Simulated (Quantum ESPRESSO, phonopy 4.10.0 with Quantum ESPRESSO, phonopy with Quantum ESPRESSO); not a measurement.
# SiC (Moissanite 3C): linear response and finite displacements, part 2 of 2

Aim: phonons of SiC (Moissanite 3C) by perturbation theory and by displaced supercells.

Quantum ESPRESSO 7.5; DFT LDA, scalar-relativistic, plane waves, PseudoDojo norm-conserving pseudopotentials.

So far. Step 12 (The LO-TO splitting (1 0 0)): The field moves one mode, from 798 to 973 cm⁻¹; the others stay. Step 14 (A changed mass): The top of the path falls from 973 to 785 cm⁻¹, a ratio of 0.81; a mode of that atom alone would give 0.71.

## (15) Displaced cells

Forces on all atoms of a supercell with one atom moved give a row of the force constants; symmetry keeps the number of cells small.

phonopy's generate_displacements, with the cell and distance of the script printed below, gave the displaced supercells; each was written as a pw.x input.

Input file disp-001.in:

```
&control
   calculation = 'scf'
   prefix = 'x'
   outdir = './tmp'
   pseudo_dir = './pseudo'
   tprnfor = .true.
/
&system
   ibrav = 0
   nat = 16
   ntyp = 2
   ecutwfc = 82.0
   occupations = 'fixed'
   nbnd = 34
/
&electrons
   conv_thr = 1.0d-10
   mixing_beta = 0.7
   electron_maxstep = 100
/
ATOMIC_SPECIES
 Si     28.0850  Si.upf
 C      12.0110  C.upf
CELL_PARAMETERS angstrom
    -4.325586656    0.000000000    4.325586656
     0.000000000    4.325586656    4.325586656
    -4.325586656    4.325586656    0.000000000
ATOMIC_POSITIONS crystal
 Si     0.004904122   0.000000000   0.000000000
 Si     0.500000000   0.000000000   0.000000000
 Si     0.000000000   0.500000000   0.000000000
 Si     0.500000000   0.500000000   0.000000000
 Si     0.000000000   0.000000000   0.500000000
 Si     0.500000000   0.000000000   0.500000000
 Si     0.000000000   0.500000000   0.500000000
 Si     0.500000000   0.500000000   0.500000000
 C      0.125000000   0.125000000   0.125000000
 C      0.625000000   0.125000000   0.125000000
 C      0.125000000   0.625000000   0.125000000
 C      0.625000000   0.625000000   0.125000000
 C      0.125000000   0.125000000   0.625000000
 C      0.625000000   0.125000000   0.625000000
 C      0.125000000   0.625000000   0.625000000
 C      0.625000000   0.625000000   0.625000000
K_POINTS automatic
 5 5 5 0 0 0
```

Launch:

```bash
OMP_NUM_THREADS=1 pw.x -in disp-001.in > disp-001.out
```

Run time: 13 min. Hardware: 1 thread of Arm Neoverse V1, shared host.

Numbers from this step:

- gap on the k-mesh: 1.252 eV

## (16) Forces on displaced supercells

disp-002.in, as its differences from disp-001.in of step 15:

```diff
@@ -28,3 +28,3 @@
 ATOMIC_POSITIONS crystal
- Si     0.004904122   0.000000000   0.000000000
+ Si     0.000000000   0.000000000   0.000000000
  Si     0.500000000   0.000000000   0.000000000
@@ -36,3 +36,3 @@
  Si     0.500000000   0.500000000   0.500000000
- C      0.125000000   0.125000000   0.125000000
+ C      0.129904122   0.125000000   0.125000000
  C      0.625000000   0.125000000   0.125000000
```

Launch:

```bash
OMP_NUM_THREADS=1 pw.x -in disp-002.in > disp-002.out
```

It took 13 min on 1 thread.

Numbers from this step:

| Item | Value |
| --- | --- |
| gap on the k-mesh | 1.292 eV |

## (17) From forces to phonons

Forces over shifts give the constants, and symmetry fills in the rest; only wavevectors that fit the supercell are exact.

This step: DFT LDA, scalar-relativistic, plane waves, PseudoDojo norm-conserving pseudopotentials (phonopy 4.10.0 with Quantum ESPRESSO 7.5).

Input file phonons.py:

```python
import numpy as np
from ase.io import read
from phonopy import Phonopy
from phonopy.structure.atoms import PhonopyAtoms

cell = PhonopyAtoms(symbols=['Si', 'C'],
                    cell=[[-2.16279333, 0.0, 2.16279333], [0.0, 2.16279333, 2.16279333], [-2.16279333, 2.16279333, 0.0]],
                    scaled_positions=[[0.0, 0.0, 0.0], [0.25, 0.25, 0.25]])
ph = Phonopy(cell, supercell_matrix=np.diag([2, 2, 2]), primitive_matrix=np.eye(3))
ph.generate_displacements(distance=0.03)
n = len(ph.supercells_with_displacements)
print('displaced supercells:', n, 'of', len(ph.supercell), 'atoms')
forces = np.array([read(f'disp-{i + 1:03d}.out', format='espresso-out').get_forces() for i in range(n)])
ph.forces = forces - forces.mean(axis=1, keepdims=True)
ph.produce_force_constants()
ph.symmetrize_force_constants()
ph.run_mesh([2, 2, 2], is_gamma_center=True)
for q, w, f in zip(ph.mesh.qpoints, ph.mesh.weights, ph.mesh.frequencies):
    print('q', np.round(q, 4), 'weight', w, 'THz', np.round(f, 3))
ph.run_mesh([15, 15, 15], is_gamma_center=True)
ph.run_thermal_properties(temperatures=[100, 300, 600, 900], cutoff_frequency=0.05)
for t, F, S, C in zip(*ph.thermal_properties.thermal_properties):
    print(f'T {t:.0f} K  F {F:.3f} kJ/mol  S {S:.3f} J/K/mol  Cv {C:.3f} J/K/mol')
```

Launch:

```bash
python phonons.py
```

This step gave:

| Quantity | Value |
| --- | --- |
| highest optical zone-centre mode (no LO-TO term) | 798.5 cm⁻¹ |
| lowest optical zone-centre mode | 798.5 cm⁻¹ |
| lowest mode on the q mesh (acoustic ones at the zone centre apart) | 260.4 cm⁻¹ |

No LO-TO term; unit eigenvectors of the mass-weighted matrix. Modes at Γ, with each element's share of the kinetic energy:

```
mode  frequency (cm⁻¹)  symmetry  Si %  C %
   1               0.0        T2    70   30
   2               0.0        T2    70   30
   3               0.0        T2    70   30
   4             798.5        T2    30   70
   5             798.5        T2    30   70
   6             798.5        T2    30   70
```

Frequencies (cm⁻¹) at each irreducible wavevector; negative means imaginary. Frequencies by wavevector:

```
q (fractions)  star  mode 1  mode 2  mode 3  mode 4  mode 5  mode 6
        0 0 0     1       0       0       0   798.5   798.5   798.5
     -0.5 0 0     4   260.4   260.4   615.8   773.4   773.4   842.1
  -0.5 -0.5 0     3   366.2   366.2   634.9   769.3   769.3   830.9
```

Phonopy, LO-TO term from ph.x's tensors. The phonon branches at the labelled points (cm⁻¹):

```
    point  branch 1  branch 2  branch 3  branch 4  branch 5  branch 6
        Γ         0         0         0       799       799       974
        X       366       366       635       769       769       831
        U       341       466       575       769       776       816
jump to K       341       466       575       769       776       816
        Γ         0         0         0       799       799       974
        L       260       260       616       773       773       842
        W       393       468       551       770       779       808
        X       366       366       635       769       769       831
```

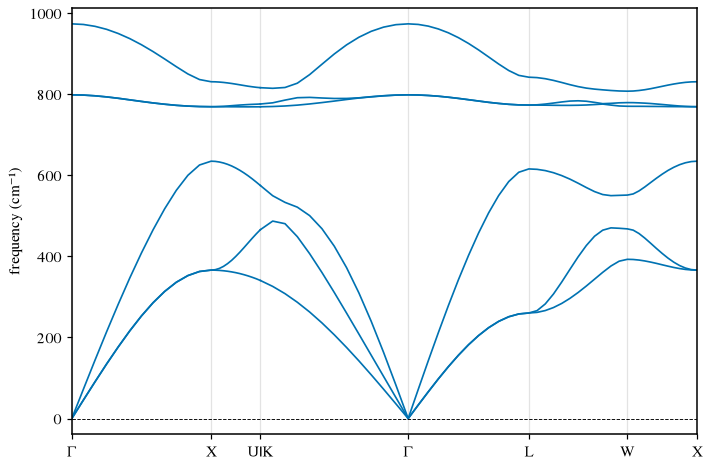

Phonon branches along the path.

The phonon density of states has structure finer than the step of the table below, so its rows give means over 50 cm⁻¹, whole bins alone (the curve runs from -10 to 1011 cm⁻¹). Peaks (cm⁻¹: height): C 779.9: 0.0615, 818.4: 0.0146; Si 349.6: 0.00875, 561.5: 0.0103, 779.9: 0.0164.

Phonopy on the run's constants, 21x21x21 mesh, Gaussian sigma 7.3 cm-1. Table of phonon density of states by wavenumber; means over each step; values in 1/cm⁻¹/cell:

```
wavenumber (cm⁻¹)        C       Si
               50   4.3e-5   1.0e-4
              100   1.9e-4   4.5e-4
              150   4.2e-4  0.00105
              200   8.3e-4  0.00221
              250  0.00172  0.00502
              300  0.00228  0.00753
              350  0.00201  0.00807
              400  0.00118  0.00502
              450  0.00106  0.00462
              500   6.2e-4  0.00278
              550   7.0e-4  0.00770
              600   1.9e-4  0.00405
              650   3.0e-6   1.4e-4
              700        0        0
              750   0.0107  0.00267
              800   0.0258  0.00639
              850  0.00785   8.5e-4
              900  0.00308   8.3e-4
              950  0.00133   5.0e-4
```

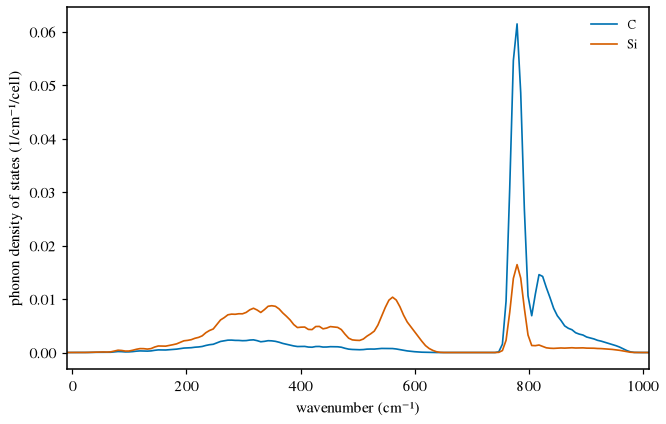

Phonon density of states, plotted against wavenumber.

The path and the densities of states were interpolated afterwards from the same force constants, with ph.x's ε∞ and Born charges for the LO-TO term.

## (18) The two compared: QE ph.x and QE displaced cells

Worked out from the results:

- root-mean-square difference: 0.38 cm⁻¹
- largest difference: 0.58 cm⁻¹
- root-mean-square difference on the path: 0.4 cm⁻¹
- largest difference on the path: 0.8 cm⁻¹

The 12 of 15 modes that differ most. Frequencies side by side:

```
q (reciprocal lattice)  mode  QE ph.x (cm⁻¹)  QE displaced cells (cm⁻¹)
                 0 0 0     4           798.1                      798.5
                 0 0 0     5           798.1                      798.5
                 0 0 0     6           798.1                      798.5
              0 0 -0.5     1           260.5                      260.4
              0 0 -0.5     2           260.5                      260.4
              0 0 -0.5     3           615.6                      615.8
              0 0 -0.5     4           772.8                      773.4
              0 0 -0.5     5           772.8                      773.4
              0 0 -0.5     6           841.8                      842.1
           0 -0.5 -0.5     4           768.7                      769.3
           0 -0.5 -0.5     5           768.7                      769.3
           0 -0.5 -0.5     6           830.5                      830.9
```

The two runs side by side. Further quantities:

```
                 quantity  QE ph.x  QE displaced cells
CPU time (s, shared host)      690                1600
```

The interpolated bands of the two lie on top of each other.

At the solved wavevectors the largest difference (acoustic modes at Γ apart) is 0.07 % of the highest mode.

## (19) Outcome

| Quantity | Value |
| --- | --- |
| space group after relaxation | F-43m |
| volume per atom | 10.1 Å³ |
| gap on the k-mesh | 1.31 eV |
| highest optical zone-centre mode (no LO-TO term) | 798.1 cm⁻¹ |
| highest mode moved by the LO-TO term | 973.4 cm⁻¹ |
| mean high-frequency dielectric constant | 6.91 |
| largest Born charge in size (third of the trace) | 2.73 e |
| mean static dielectric constant | 10.3 |
| q mesh | 2×2×2 |
| lowest mode on the q mesh (acoustic ones at the zone centre apart) | 260.5 cm⁻¹ |
| imaginary modes on the q mesh | none |

In words: QE ph.x and QE displaced cells agree to 0.58 cm⁻¹ (0.07 % of the highest mode compared) on all solved modes but the acoustic ones at Γ, without the LO-TO term. SiC (Moissanite 3C) is dynamically stable on the 2×2×2 mesh; its spectrum reaches 973 cm⁻¹. At the LDA level the optical modes of SiC (Moissanite 3C) at the zone centre (no LO-TO term) lie at 798 cm⁻¹. Along the directions run, the highest mode that the macroscopic field moves lies at 973 cm⁻¹. Lattice motion raises the mean dielectric constant from 6.908 to 10.27. The Lyddane-Sachs-Teller relation holds: (ωLO/ωTO)² is 1.49 and ε₀/ε∞ is 1.49. QE ph.x took 2.3 times less CPU time on a shared host, ground state included. These are harmonic frequencies at zero temperature: anharmonic shifts and linewidths and thermal expansion are left out. The q mesh stands for a supercell only 6.1 Å across, so branches between the solved wavevectors are rough.

Calculation against experiment:

| quantity | measured | LDA PseudoDojo norm-conserving, Quantum ESPRESSO |
| --- | --- | --- |
| lattice constant a (Å) | 4.357 | 4.326 (-0.7 %) |
| ε∞ (mean of the tensor) | 6.49 | 6.91 (+6.4 %) |
| Raman mode, TO at Gamma (degenerate … (cm⁻¹) | 796 | 798 (+0.3 %) |
| infrared mode, TO at Gamma (cm⁻¹) | 797.5 | 798 (+0.1 %) |

Measured values from arxiv:1210.3244 (2012), arxiv:astro-ph/9903031 (1999), arxiv:cond-mat/0701342 (2007) and arxiv:0803.1210 (2008).

**Verdict.** The lattice constant a is off by -0.7 %: fair agreement. The ε∞ is off by +6.4 %: good agreement. The Raman mode is off by +0.3 %: good agreement. The infrared mode is off by +0.1 %: good agreement. The grades are ours: good and fair within 0.7 and 1.5 % for the lattice constant a, 7 and 18 % for the ε∞, 3 and 7 % for the Raman mode and 3 and 7 % for the infrared mode. Zero-point motion and thermal expansion (measured at up to 300 K) are not in the computed lattice constants, Raman mode and infrared mode.

[Host names and launcher messages were left out of these logs when they were recorded.]

[Logs are printed without paths, hosts, clocks, repeated set-up lines and the standing remarks that a program may print on its own settings, such as how far it seeks lower states.]

[Hosts, paths, dates, database ids (printed as entryN), source tags and the programs' standing remarks are cut or masked in the printed files.]
